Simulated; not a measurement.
# X-ray emission from the valence band of 1T-TiSe₂ monolayer

1T-TiSe₂ monolayer, with a = 3.536 Å in the plane. A PBE calculation by the program (a plane-wave cutoff of 420 eV and 12 × 12 × 1 k-points). Each emission line was made from the density of states around the emitting atom, broadened by 0.5 eV (Gaussian, full width), by the core hole's lifetime and by 0.08 eV more for each eV of depth, for the lifetime of the hole that is left in the band, without transition matrix elements; energies count from the Fermi level, not from the core level.

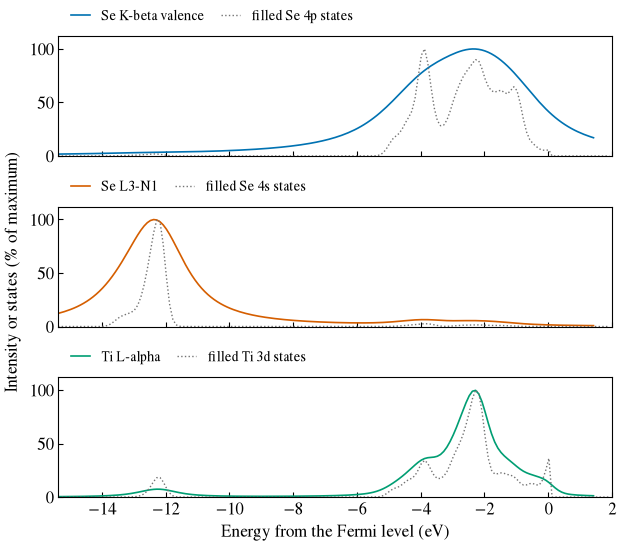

Maxima of at least 15 % of a line's height: Se K-beta valence at −2.4 eV; Se L3-N1 at −12.3 eV; Ti L-alpha at −2.3 eV. Each line shows only some of the states around its own atom: Se K-beta valence the p states of Se; Se L3-N1 the s states of Se; Ti L-alpha the d states of Ti.

By the usual oxidation states every shell is full or empty here, so PBE may have closed a gap that the real material has. The real material distorts into a charge-density wave below some temperature, which this small cell can't hold.

Measured cost: 3 s on 4 threads of AMD EPYC 9R14 (Zen 4), shared host (SCF, states at listed k-points, fields at the nuclei and DOS, PBE, TiSe2, 3 atoms, k-mesh 12×12×1, cutoff 420 eV).
